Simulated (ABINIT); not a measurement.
# The band structure of PbS

Galena (PbS) in the cubic space group Fm3̄m; a = 5.931 Å. The bands below were calculated in ABINIT with the PBE functional (a plane-wave cutoff of 871 eV). Dots are the computed points. Zero is the top of the valence band.

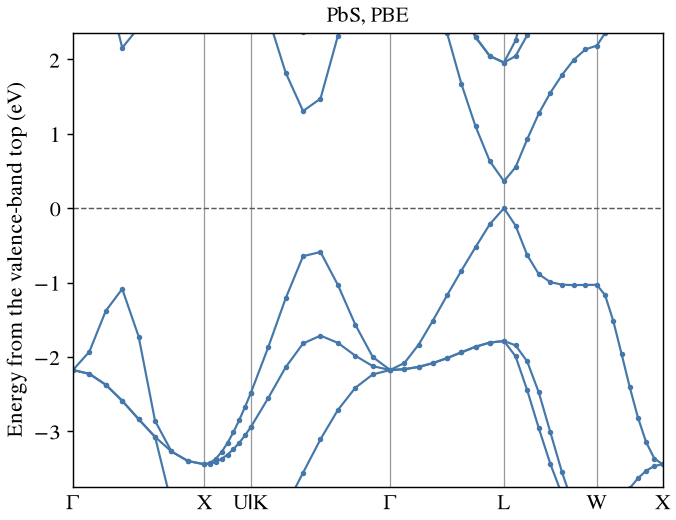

**Where on the path does the valence band peak?** At L.

**Where is the bottom of the conduction band?** At L.

**Is the gap on this path direct, and how large is it?** Direct, 0.36 eV.

No spin–orbit coupling is included, which for Pb changes the bands noticeably.

Wall times in the study that this comes from, which may hold more runs than are used here (ABINIT, PBE, PbS, 2 atoms, cutoff 32 Ha), all on 8 MPI ranks of Arm Neoverse V1, shared host:

| run | k-mesh | wall time |
| --- | --- | --- |
| SCF | 6×6×6 | 8 s |
| bands | – | 13 s |

Each time is that of one step. Some steps read the files of earlier runs, which need not all be listed here.
